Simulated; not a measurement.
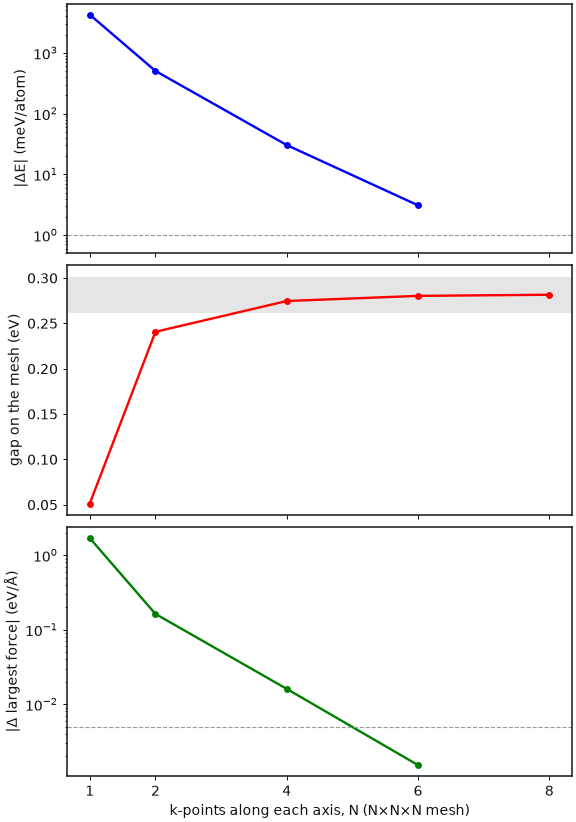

One cell, run at 5 values of the k-point mesh.
- system: InGaP₂ (P1, 4 atoms in the cell)
- method: unnamed code, DFT PBEsol, scalar-relativistic, plane waves, PAW; cutoff 420 eV, Gaussian smearing of 0.02 eV
ΔE is the free energy less its value at the densest setting, 8×8×8.
Dashed lines or grey bands mark the tolerance: 1 meV/atom, 0.02 eV and 0.005 eV/Å.
The atoms sit off their equilibrium sites.

Question: What is enough for the free energy to 1 meV/atom?

Answer: The free energy at the last setting but one, 6×6×6, is still more than 1 meV/atom from the densest setting's value, so the scan doesn't show it converged. It is off by 4300 meV/atom at 1×1×1, 30 meV/atom at 4×4×4 and 3.1 meV/atom at 6×6×6 (always above it). The system has a gap at this level.

Question: How does the gap on the mesh behave (tolerance 0.02 eV)?

Answer: The gap on the mesh is within 0.02 eV of the densest setting's value from 4×4×4 on. It is 0.05 eV at 1×1×1, 0.24 eV at 2×2×2 and 0.28 eV at 8×8×8.

Question: And the largest force, to 0.005 eV/Å?

Answer: The largest force is within 0.005 eV/Å of the densest setting's value from 6×6×6 on. It is off by 1.7 eV/Å at 1×1×1, 0.16 eV/Å at 2×2×2 and 0.016 eV/Å at 4×4×4 (always above it).

Timing: 5 timed runs behind this (PBEsol single point; inputs of 4 atoms) took 0.86 to 28 s of wall time each (median 4.1 s), on one thread of Intel Xeon 6975P-C (Granite Rapids). Launch command: `dft run input.yaml --threads 1 --pin off --max-ram 2560MiB --backend cpu --events-out ev --progress --plain --runs-dir out`. The hosts were shared, and the program was a development build.
